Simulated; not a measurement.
## V_Ca-I_O in CaO (Fm-3m), charge −1

One charge state (−1) of a complex in CaO (Fm-3m), run in a cell of 54 host atoms with 1 site emptied and I put on another atom's site.

Main program and level: unnamed code; plane-wave PAW DFT, r2SCAN and PBEsol; relaxation and single points of a defect supercell at fixed charge in a uniform background.

## Step 1: Set-up

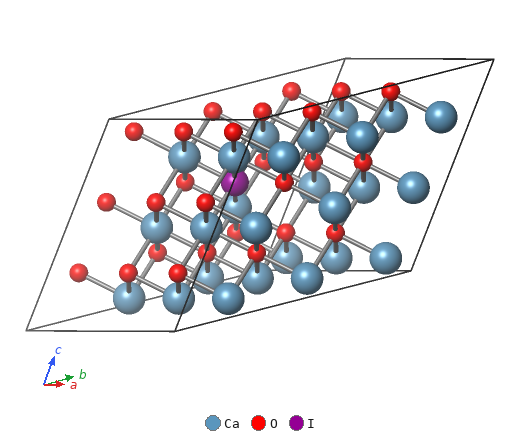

The starting structure, seen slightly off an axis (calcium blue, oxygen red, iodine purple).

The cell holds 53 atoms: 26 Ca, 26 O and 1 I. Its edges and angles: a = 10.173 Å, b = 10.173 Å, c = 10.173 Å, α = 60.0°, β = 60.0°, γ = 60.0°. It derives from CaO (space group Fm-3m). Nearest the centre at fractional (0.583, 0.583, 0.417): I28 at 1.20 Å, O32 at 2.68 Å, O44 at 2.68 Å, O34 at 2.68 Å, Ca35 at 2.68 Å, O46 at 2.68 Å, Ca47 at 2.68 Å, Ca45 at 2.68 Å. The cell carries charge −1.

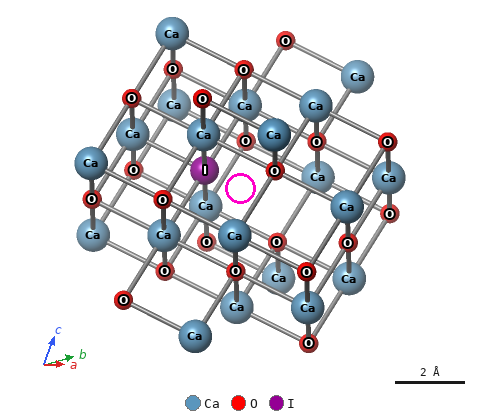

The atoms within 5 Å of the centre. A ring marks the centre wherever it is empty.

Coordinates:

```xyz
53
Lattice="0.0000 7.1931 7.1931 7.1931 0.0000 7.1931 7.1931 7.1931 0.0000" Properties=species:S:1:pos:R:3 pbc="T T T"
Ca    0.0000    0.0000    0.0000
O     2.3977    2.3977    2.3977
Ca    2.3977    2.3977    0.0000
O     4.7954    4.7954    2.3977
Ca    4.7954    4.7954    0.0000
O     7.1931    7.1931    2.3977
Ca    2.3977    0.0000    2.3977
O     4.7954    2.3977    4.7954
Ca    4.7954    2.3977    2.3977
O     7.1931    4.7954    4.7954
Ca    7.1931    4.7954    2.3977
O     9.5908    7.1931    4.7954
Ca    4.7954    0.0000    4.7954
O     7.1931    2.3977    7.1931
Ca    7.1931    2.3977    4.7954
O     9.5908    4.7954    7.1931
Ca    9.5908    4.7954    4.7954
O    11.9885    7.1931    7.1931
Ca    0.0000    2.3977    2.3977
O     2.3977    4.7954    4.7954
Ca    2.3977    4.7954    2.3977
O     4.7954    7.1931    4.7954
Ca    4.7954    7.1931    2.3977
O     7.1931    9.5908    4.7954
Ca    2.3977    2.3977    4.7954
O     4.7954    4.7954    7.1931
Ca    4.7954    4.7954    4.7954
I     7.1931    7.1931    7.1931
Ca    7.1931    7.1931    4.7954
O     9.5908    9.5908    7.1931
Ca    4.7954    2.3977    7.1931
O     7.1931    4.7954    9.5908
Ca    7.1931    4.7954    7.1931
O     9.5908    7.1931    9.5908
Ca    9.5908    7.1931    7.1931
O    11.9885    9.5908    9.5908
Ca    0.0000    4.7954    4.7954
O     2.3977    7.1931    7.1931
Ca    2.3977    7.1931    4.7954
O     4.7954    9.5908    7.1931
Ca    4.7954    9.5908    4.7954
O     7.1931   11.9885    7.1931
Ca    2.3977    4.7954    7.1931
O     4.7954    7.1931    9.5908
Ca    4.7954    7.1931    7.1931
O     7.1931    9.5908    9.5908
Ca    7.1931    9.5908    7.1931
O     9.5908   11.9885    9.5908
Ca    4.7954    4.7954    9.5908
O     7.1931    7.1931   11.9885
O     9.5908    9.5908   11.9885
Ca    9.5908    9.5908    9.5908
O    11.9885   11.9885   11.9885
```

The host's dielectric constants go in as inputs: 3.85 for the electrons alone, 16.67 with the ions, computed on the host (DFPT, PBEsol, on the r2SCAN cell), and a cell off the functional's own equilibrium shifts the ionic part.

The cell's shortest repeat is 10.2 Å.

Spin is on, and the cell's moment is fixed at 2 μB.

## Step 2: Relaxing the atoms, r2SCAN

Random displacements of about 0.05 Å break the site symmetry at the start, so that the relaxation can reach a distorted minimum if there is one. Forces are taken at one point at (¼, ¼, ¼). The cell holds 1 electron more than the neutral one, with a uniform background that keeps it neutral on the whole. The moment is locked at 2 μB to get this spin state; other moments, where tried, are runs of their own.

Contents of qm1_M2.relax/input.yaml:

```yaml
crystal:
  lattice:
    - [0.0, 2.39769239, 2.39769239]
    - [2.39769239, 0.0, 2.39769239]
    - [2.39769239, 2.39769239, 0.0]
  atoms:
    - { symbol: Ca, position: [0.0, 0.0, 0.0] }
    - { symbol: O, position: [0.5, 0.5, 0.5] }
  supercell: [3, 3, 3]
  defects: [{ vacancy: 50 }, { substitution: { at: 27, symbol: I } }]
total_charge: -1
basis:
  ecutwfc: 500
  xc_grid: 2
hamiltonian:
  xc: r2scan
  pseudopotentials: { kind: paw, paw: { folder: soft_1 } }
kpoints:
  mp_grid: { grid: [1, 1, 1], shift: [0.25, 0.25, 0.25] }
magnetization:
  spin_polarized: true
  initial_magnetization: 2
  spin_locking: { lock_magnetization: hard }
scf:
  occupations: { method: fixed }
  max_iter: 80
output:
  forces: true
  charged_corrections:
    epsilon: 3.85
    static_epsilon: 16.67
    defect_position: [0.583333, 0.583333, 0.416667]
relax:
  f_tol: 0.02
  max_steps: 80
  random_displacement: { amplitude: 0.05, seed: 6997 }
checkpoint:
  write: "../qm1_M2.relax.run"
  compress: false
  write_wavefunctions: true
  write_every: 100000
```

Run with:

```
$ dft run input.yaml --threads 4 --pin off --max-ram 15073MiB --backend cpu --events-out ev --progress --plain --runs-dir out
```

Numbers of over 12 decimals in the logs are rounded to 6 here.

Log:

```text
[... repeated set-up lines and file paths are left out, and long positions are rounded to six places ...]
Warning: This run holds its total moment fixed (magnetization.spin_locking.lock_magnetization: hard) and mixes its density by anderson or broyden (scf.mixing.algorithm, typed or taken by auto). [...]
Engine: dft, aarch64-unknown-linux-gnu
Pseudopotentials: kind: paw
Pseudopotential: Ca, paw, valence charge 10, recommended cutoff 500 eV (meta_gga), soft_1/Ca.paw
Pseudopotential: O, paw, valence charge 6, recommended cutoff 500 eV (meta_gga), soft_1/O.paw
Pseudopotential: I, paw, valence charge 17, recommended cutoff 500 eV (meta_gga), soft_1/I.paw
Functional definition: r2SCAN
  parameter k0 = 0.174
  parameter k1 = 0.065
  parameter a1 = 4.9479
  exchange = r2scan_x(k0 = k0, k1 = k1, a1 = a1)
  correlation = r2scan_c
Crystal: 53 atoms, lattice volume = 744.345 Å³
Basis set: ecut = 500 eV, 18883 PW (Γ), exchange–correlation on 150×150×150 points (8 copies of the dense FFT grid, shifted against one another)
Bands: 271, of which v1, the nominal top of the filled ones, is band 217 counted from 1 (216 counted from 0)
Symmetry: 1 space group operations
k-points: 1
Non-local potential: Ca, projectors of the file, l = 0: 3, l = 1: 2, l = 2: 2
Non-local potential: O, projectors of the file, l = 0: 2, l = 1: 2, l = 2: 1
Non-local potential: I, projectors of the file, l = 0: 2, l = 1: 2, l = 2: 2, l = 3: 1
PAW form: soft (Blöchl's): semilocal exchange-correlation on the pseudo side does not see the compensation charge
PAW frozen core: Ca, regenerated for the run's functional (the file was generated under x = pbe(κ = 0.804, μ = 0.219515), c = pbe(β = 0.066725))
PAW frozen core: O, regenerated for the run's functional (the file was generated under x = pbe(κ = 0.804, μ = 0.219515), c = pbe(β = 0.066725))
PAW frozen core: I, regenerated for the run's functional (the file was generated under x = pbe(κ = 0.804, μ = 0.219515), c = pbe(β = 0.066725))
PAW one-centre angular grid: Ca, 302 points (default); XC on 160 Gauss nodes
PAW one-centre angular grid: O, 302 points (default); XC on 160 Gauss nodes
PAW one-centre angular grid: I, 590 points (default); XC on 160 Gauss nodes
Initial density: superposition of atomic densities (chi_scale 0.1, normalization cell, long waves kept (reshape's long-wave potential 0.12 eV rms))
Starting moments: Σ|m| = 2 μB on 53 of 53 sites
Initial wavefunctions: pseudopotential atomic-orbital guess
Functional: x = r2scan, c = r2scan; τ floored in thin density (d = 2e-4 eV/Å³)
SCF iter   1: F=—  HF=-69758.349533 eV  |F-HF|=—  |Δ(HF+E_count)|=         —  Δρ=4.96e-2 (↑4.63e-2 ↓4.96e-2)  dr2=7.15e1  dr2_τ=4.19e-1  dr2_m=2.95e-1  M=2.000 μB ∫|m|=2.039 μB  β_m=1.20  ethr=3.10e-3  ⟨swp⟩=13.0  Hψ=2933  notcnv=0  defer=102
preconditioner: auto → Resta (q_TF=auto, 2.494 Å⁻¹)  ε∞=3.1  [insulator: Δε(μ)=0.035 eV  Ē_g=18.040 eV  n_scr=180 (ndim 8)  ℏωp=26.3 eV  f_vac=0.001  ε∞_Penn≈3.1]
spin=Collinear: Resta preconditioning applied to the charge; magnetization (m = ρ↑ − ρ↓) channel mixes plain (no charge-response kernel on spin).
SCF iter   2: F=—  HF=-69749.237501 eV  |F-HF|=—  |Δ(HF+E_count)|=    9.11e0  Δρ=1.96e-2 (↑1.92e-2 ↓1.96e-2)  dr2=1.37e1  dr2_τ=2.60e-1  dr2_m=3.77e-2  M=2.000 μB ∫|m|=2.123 μB  β_m=1.20  ethr=3.10e-3  ⟨swp⟩=6.0  Hψ=1239  notcnv=0  defer=103  κ⁻¹=1.0e0(r=1)
SCF iter   3: F=—  HF=-69748.351135 eV  |F-HF|=—  |Δ(HF+E_count)|=   8.86e-1  Δρ=1.80e-2 (↑1.21e-2 ↓1.80e-2)  dr2=7.04e0  dr2_τ=8.83e-2  dr2_m=3.34e-1  M=2.000 μB ∫|m|=2.197 μB  β_m=1.20  ethr=3.10e-3  ⟨swp⟩=2.5  Hψ=757  notcnv=0  defer=104  κ⁻¹=1.1e-1(r=2)
SCF iter   4: F=—  HF=-69748.723145 eV  |F-HF|=—  |Δ(HF+E_count)|=   3.72e-1  Δρ=1.11e-2 (↑9.41e-3 ↓1.11e-2)  dr2=3.55e0  dr2_τ=3.79e-2  dr2_m=6.68e-2  M=2.000 μB ∫|m|=2.191 μB  β_m=1.20  ethr=1.62e-3  ⟨swp⟩=4.0  Hψ=628  notcnv=0  defer=103  κ⁻¹=4.7e-2(r=3)
SCF iter   5: F=—  HF=-69749.232118 eV  |F-HF|=—  |Δ(HF+E_count)|=   5.09e-1  Δρ=2.10e-2 (↑6.30e-3 ↓2.10e-2)  dr2=4.99e0  dr2_τ=1.02e-1  dr2_m=7.62e-1  M=2.000 μB ∫|m|=2.254 μB  β_m=1.20  ethr=8.18e-4  ⟨swp⟩=5.0  Hψ=797  notcnv=0  defer=104  κ⁻¹=3.0e-2(r=4)
SCF iter   6: F=—  HF=-69749.380971 eV  |F-HF|=—  |Δ(HF+E_count)|=   1.49e-1  Δρ=1.41e-2 (↑3.74e-3 ↓1.41e-2)  dr2=2.33e0  dr2_τ=3.76e-2  dr2_m=3.20e-1  M=2.000 μB ∫|m|=2.223 μB  β_m=1.20  ethr=8.18e-4  ⟨swp⟩=2.0  Hψ=626  notcnv=0  defer=104  κ⁻¹=4.2e-3(r=5)
SCF iter   7: F=—  HF=-69749.475040 eV  |F-HF|=—  |Δ(HF+E_count)|=   9.41e-2  Δρ=1.50e-2 (↑2.75e-3 ↓1.50e-2)  dr2=2.44e0  dr2_τ=4.11e-2  dr2_m=3.74e-1  M=2.000 μB ∫|m|=2.239 μB  β_m=1.20  ethr=5.37e-4  ⟨swp⟩=3.5  Hψ=786  notcnv=0  defer=104  κ⁻¹=2.7e-3(r=6)
SCF iter   8: F=—  HF=-69749.472714 eV  |F-HF|=—  |Δ(HF+E_count)|=   2.33e-3  Δρ=1.18e-2 (↑2.27e-3 ↓1.18e-2)  dr2=1.45e0  dr2_τ=2.76e-2  dr2_m=2.33e-1  M=2.000 μB ∫|m|=2.238 μB  β_m=1.20  ethr=5.37e-4  ⟨swp⟩=2.0  Hψ=534  notcnv=0  defer=104  κ⁻¹=2.4e-3(r=7)
SCF iter   9: F=—  HF=-69749.460699 eV  |F-HF|=—  |Δ(HF+E_count)|=   1.20e-2  Δρ=9.45e-3 (↑1.48e-3 ↓9.45e-3)  dr2=9.94e-1  dr2_τ=1.59e-2  dr2_m=1.46e-1  M=2.000 μB ∫|m|=2.218 μB  β_m=1.20  ethr=3.33e-4  ⟨swp⟩=2.0  Hψ=504  notcnv=0  defer=102  κ⁻¹=1.1e-3(r=8)
SCF iter  10: F=—  HF=-69749.429898 eV  |F-HF|=—  |Δ(HF+E_count)|=   3.08e-2  Δρ=6.62e-3 (↑1.17e-3 ↓6.62e-3)  dr2=5.03e-1  dr2_τ=7.30e-3  dr2_m=7.04e-2  M=2.000 μB ∫|m|=2.187 μB  β_m=1.20  ethr=2.29e-4  ⟨swp⟩=1.5  Hψ=514  notcnv=0  defer=103  κ⁻¹=2.3e-4(r=8)
SCF iter  11: F=—  HF=-69749.432317 eV  |F-HF|=—  |Δ(HF+E_count)|=   2.42e-3  Δρ=6.78e-3 (↑1.10e-3 ↓6.78e-3)  dr2=4.65e-1  dr2_τ=8.28e-3  dr2_m=7.88e-2  M=2.000 μB ∫|m|=2.188 μB  β_m=1.20  ethr=1.16e-4  ⟨swp⟩=2.5  Hψ=541  notcnv=0  defer=104  κ⁻¹=2.6e-4(r=8)
SCF iter  12: F=—  HF=-69749.447831 eV  |F-HF|=—  |Δ(HF+E_count)|=   1.55e-2  Δρ=1.02e-2 (↑5.95e-4 ↓1.02e-2)  dr2=1.12e0  dr2_τ=1.66e-2  dr2_m=1.74e-1  M=2.000 μB ∫|m|=2.190 μB  β_m=1.20  ethr=1.07e-4  ⟨swp⟩=3.0  Hψ=532  notcnv=0  defer=104  κ⁻¹=2.4e-4(r=8)
SCF iter  13: F=—  HF=-69749.436112 eV  |F-HF|=—  |Δ(HF+E_count)|=   1.17e-2  Δρ=6.03e-3 (↑3.70e-4 ↓6.03e-3)  dr2=3.99e-1  dr2_τ=5.93e-3  dr2_m=6.22e-2  M=2.000 μB ∫|m|=2.184 μB  β_m=1.20  ethr=1.07e-4  ⟨swp⟩=2.5  Hψ=482  notcnv=0  defer=104  κ⁻¹=2.5e-4(r=8)
SCF iter  14: F=—  HF=-69749.433850 eV  |F-HF|=—  |Δ(HF+E_count)|=   2.26e-3  Δρ=5.19e-3 (↑3.22e-4 ↓5.19e-3)  dr2=2.95e-1  dr2_τ=4.37e-3  dr2_m=4.60e-2  M=2.000 μB ∫|m|=2.179 μB  β_m=1.20  ethr=9.20e-5  ⟨swp⟩=1.0  Hψ=444  notcnv=0  defer=104  κ⁻¹=7.8e-5(r=8)
[...]
SCF iter   2: F=—  HF=-69758.077136 eV  |F-HF|=—  |Δ(HF+E_count)|=   8.09e-4  Δρ=7.97e-5 (↑7.84e-5 ↓7.97e-5)  dr2=1.47e-4  dr2_τ=3.19e-6  dr2_m=5.91e-7  M=2.000 μB ∫|m|=2.145 μB  β_m=1.20  ethr=1.04e-7  ⟨swp⟩=2.0  Hψ=1001  notcnv=0  defer=104  κ⁻¹=1.0e0(r=1)
SCF iter   3: F=—  HF=-69758.077112 eV  |F-HF|=—  |Δ(HF+E_count)|=   2.42e-5  Δρ=4.99e-5 (↑4.81e-5 ↓4.99e-5)  dr2=4.90e-5  dr2_τ=1.06e-6  dr2_m=1.76e-7  M=2.000 μB ∫|m|=2.145 μB  β_m=1.20  ethr=3.38e-8  ⟨swp⟩=2.5  Hψ=613  notcnv=0  defer=104  κ⁻¹=2.9e-2(r=2)
SCF iter   4: F=—  HF=-69758.078557 eV  |F-HF|=—  |Δ(HF+E_count)|=   1.45e-3  Δρ=2.22e-5 (↑2.22e-5 ↓2.07e-5)  dr2=8.33e-6  dr2_τ=2.38e-7  dr2_m=1.10e-7  M=2.000 μB ∫|m|=2.145 μB  β_m=1.20  ethr=1.13e-8  ⟨swp⟩=2.0  Hψ=882  notcnv=0  defer=104  κ⁻¹=5.4e-3(r=3)
SCF iter   5: F=—  HF=-69758.078558 eV  |F-HF|=—  |Δ(HF+E_count)|=   1.85e-6  Δρ=1.06e-5 (↑9.86e-6 ↓1.06e-5)  dr2=1.95e-6  dr2_τ=4.56e-8  dr2_m=3.65e-8  M=2.000 μB ∫|m|=2.145 μB  β_m=1.20  ethr=1.92e-9  ⟨swp⟩=2.0  Hψ=882  notcnv=0  defer=104  κ⁻¹=5.4e-4(r=4)
SCF iter   6: F=—  HF=-69758.078559 eV  |F-HF|=—  |Δ(HF+E_count)|=   3.70e-7  Δρ=5.67e-6 (↑4.36e-6 ↓5.67e-6)  dr2=4.77e-7  dr2_τ=1.26e-8  dr2_m=2.58e-8  M=2.000 μB ∫|m|=2.145 μB  β_m=1.20  ethr=4.50e-10  ⟨swp⟩=2.0  Hψ=638  notcnv=0  defer=104  κ⁻¹=1.7e-4(r=5)
SCF iter   7: F=—  HF=-69758.078559 eV  |F-HF|=—  |Δ(HF+E_count)|=   1.20e-7  Δρ=2.79e-6 (↑2.61e-6 ↓2.79e-6)  dr2=1.51e-7  dr2_τ=2.57e-9  dr2_m=2.38e-9  M=2.000 μB ∫|m|=2.145 μB  β_m=1.20  ethr=1.10e-10  ⟨swp⟩=2.0  Hψ=638  notcnv=0  defer=104  κ⁻¹=5.6e-5(r=6)
SCF iter   8: F=-69758.078559 eV  HF=-69758.078559 eV  |F-HF|=7.16e-9  |Δ(HF+E_count)|=   3.89e-8  Δρ=1.27e-6 (↑1.27e-6 ↓1.26e-6)  dr2=3.03e-8  dr2_τ=6.14e-10  dr2_m=9.49e-10  M=2.000 μB ∫|m|=2.145 μB  ethr=2.30e-11  ⟨swp⟩=4.0  Hψ=1502  notcnv=0
SCF 24 converged in 8 iterations: F = -69758.078559 eV  dr2 = 3.03e-8
relax step  24: F+E_penalty+E_count = -69758.07855895 eV  Δ(F+E_penalty+E_count) = -2.815e-4 eV  max|allowed force component| = 1.060e-2 eV/Å  Δτ_max = 0.0038 Å  (8 SCF iters, accepted)
NSCF: frozen V_eff on 1 k-points
the band table was solved once a step of the walk had ended and its energy, with any forces and stress, was formed, with the checks that follow a solve (2469 applications of the Hamiltonian). They found nothing against the state; [...]
iter 1 solved again at ethr=6.99e-12 eV; its pass at ethr=3.10e-3 eV (dr2=3.03e-8 eV) is discarded
SCF iter   1: F=—  HF=-69758.078559 eV  |F-HF|=—  |Δ(HF+E_count)|=         —  Δρ=1.27e-6 (↑1.27e-6 ↓1.26e-6)  dr2=3.03e-8  dr2_τ=6.14e-10  dr2_m=9.50e-10  M=2.000 μB ∫|m|=2.145 μB  β_m=1.20  ethr=6.99e-12  ⟨swp⟩=1.0  Hψ=1506  notcnv=0
SCF iter   2: F=-69758.078559 eV  HF=-69758.078559 eV  |F-HF|=6.20e-9  |Δ(HF+E_count)|=   6.34e-9  Δρ=8.81e-7 (↑8.81e-7 ↓7.85e-7)  dr2=1.42e-8  dr2_τ=2.44e-10  dr2_m=6.85e-11  M=2.000 μB ∫|m|=2.145 μB  ethr=6.98e-12  ⟨swp⟩=3.0  Hψ=1280  notcnv=0
SCF 25 converged in 2 iterations: F = -69758.078559 eV  dr2 = 1.42e-8
NSCF: frozen V_eff on 1 k-points
the band table was solved once a step of the walk had ended and its energy, with any forces and stress, was formed, with the checks that follow a solve (1800 applications of the Hamiltonian). They found nothing against the state; [...]
SCF converged after 2 iterations
Stability not checked: this state was not tested for a lower state beside it, because the mixer in use, unlike msr1, does not test its closes by its own steps (another_mixer; see scf.mixing.algorithm and scf.lower_state_search)
Magnetization: 2.0000 μB (218.0000 up, 216.0000 down)
Absolute magnetization: 2.1408 μB (∫|ρ↑−ρ↓|, with the PAW one-centre terms)
Spin contamination: 0.0083 ħ² per cell (⟨S²⟩ above its minimum at these occupations)
Per-site moments (μB) at R_I (Å): [(0.00109959, 0.904446), (0.000109756, 0.982914), (0.000744498, 0.985601), [... 50 left out ...]
Free energy (F): -69758.078559 eV
Harris-Foulkes:  -69758.078559 eV  (|F-HF|=6.20e-9)
Internal energy: -69758.078559 eV  (E = F + TS)
E sigma→0 (E₀):  -69758.078559 eV
Fermi energy:    10.241238 (↑ 11.117260, ↓ 8.817236) eV
--- Per-component energies (eV) ---
  E_band       = -3229.626640
  E_kinetic    = 11285.112218
  E_local      = -25025.939918  (includes V_loc(G=0)·N_el)
  E_nonlocal   = 3793.593072
  E_hartree    = 8561.352311
  E_xc         = -5318.605133
  E_vxc        = -7547.697965  (∫ρ·V_xc dr)
  E_paw        = -31737.839722  (= ΣΔE_a)
  E_vpaw       = -3319.665928  (= ΣTr[D̂ρ^β])
  E_aug_tail   = 0.006240  (compensation charges beyond the density's cutoff)
  E_vtau       = 462.261296  (kinetic-family band-sum trace: ∫τ·v_τ [+ j·A + Jᵃ·Aᵃ] dr)
  E_ewald      = -31309.262943
  E_core_change = -6.494683  (= ΣΔE_core)
  E_smearing   = -0.000000  (= −TS)
  E_closure    = -0.000000  (closes the sum)
  E_deformation_potential = -19.222270  (in the stress; not in F)
  Σ components = -69758.078559   (vs F -69758.078559, Δ=0.00e0)
--- Forces (eV/Å), atoms counted from 1 ---
  atom   1  Ca    -0.00087618     0.00016002     0.00984901
  atom   2  O     -0.00181211    -0.00182880    -0.00082584
  [... 25 atoms left out ...]
  atom  28  I     -0.00620171    -0.00378715    -0.00991253
  [... 3 atoms left out ...]
  atom  32  O     -0.00035955     0.00250093     0.00073610
  atom  33  Ca    -0.00319701    -0.00363379    -0.00349873
  atom  34  O      0.00646150     0.00407163     0.00657865
  atom  35  Ca     0.00349669     0.00074495    -0.00075560
  [... 8 atoms left out ...]
  atom  44  O     -0.00547346    -0.00219409     0.00338678
  atom  45  Ca    -0.00521987    -0.00220266     0.00173279
  atom  46  O     -0.00178093     0.00158777     0.00275503
  atom  47  Ca    -0.00044694     0.00100207     0.00095634
  [... 1 atom left out ...]
  atom  49  Ca    -0.00723576     0.00328836    -0.00307531
  [... 4 atoms left out ...]
  max |Σ_I F_I| component: 6.19e-2 eV/Å
--- Charged-cell corrections in eV (Makov–Payne, q = -1.000 e, ε = 16.670) ---
  F (periodic)     = -69758.078559  (uncorrected; the corrections below are reported, never added to it)
  E_corr1          = +0.137647  (monopole, q²α_M/2εL)
  F Makov-Payne    = -69757.940912  (F + E_corr1; no measured alignment; for a localised charge, not one spread in a band: unchecked)
  no potential alignment in this run, which stands beside a crystal: run the host's input off dft write-host-input, and read the two finished runs by dft place-levels (neither reads a slab, a wire or a sheet, whose cell leaves a vacuum)
--- Band table (eV) ---
  k-point 0 ↑: bands = ["-37.0527", "-37.0130", "-36.9995", "-36.8087", [... 263 left out ...] "15.8515", "15.9225", "15.9515", "15.9779"]
  k-point 0 ↓: bands = ["-36.9472", "-36.9087", "-36.9056", "-36.7800", [... 263 left out ...] "15.8812", "15.9444", "15.9721", "16.0040"]
--- Relaxed structure (24 steps of the walk, 21 accepted, 0 SCFs on fresh bases) ---
  F+E_penalty+E_count = -69758.07855895 eV   max|allowed force component| = 1.060e-2 eV/Å
  atoms:
    - { symbol: Ca, position: [-0.000927, -0.002089, 0.000819] }
    - { symbol: O, position: [0.167234, 0.160124, 0.169709] }
    [... 25 atoms left out ...]
    - { symbol: I, position: [0.625386, 0.622775, 0.376475] }
    [... 3 atoms left out ...]
    - { symbol: O, position: [0.482716, 0.844201, 0.154850] }
    - { symbol: Ca, position: [0.324278, 0.667507, 0.330754] }
    - { symbol: O, position: [0.478252, 0.862271, 0.520135] }
    - { symbol: Ca, position: [0.326477, 0.673029, 0.673303] }
    [... 8 atoms left out ...]
    - { symbol: O, position: [0.862991, 0.477857, 0.137284] }
    - { symbol: Ca, position: [0.673750, 0.325405, 0.325866] }
    - { symbol: O, position: [0.845191, 0.480998, 0.517126] }
    - { symbol: Ca, position: [0.669089, 0.322479, 0.676289] }
    [... 1 atom left out ...]
    - { symbol: Ca, position: [0.668905, 0.659462, 0.004913] }
    [... 4 atoms left out ...]
```

It took 18 min on 4 threads of Arm Neoverse V1, shared host; peak memory 3.1 GiB; 73 min of CPU time.

(Continued in part 2 of 2.)

[Logs are printed without paths, hosts, clocks, repeated set-up lines and the standing remarks that a program may print on its own settings, such as how far it seeks lower states.]

[Hosts, paths, dates, database ids (printed as entryN), source tags and the programs' standing remarks are cut or masked in the printed files.]

[A defect's name tells the site on which it was built; relaxed atoms can leave that site.]

[For some hosts the program warned that the k-mesh of the response run may be too coarse for force constants and the static dielectric constant; such warnings are not shown here.]
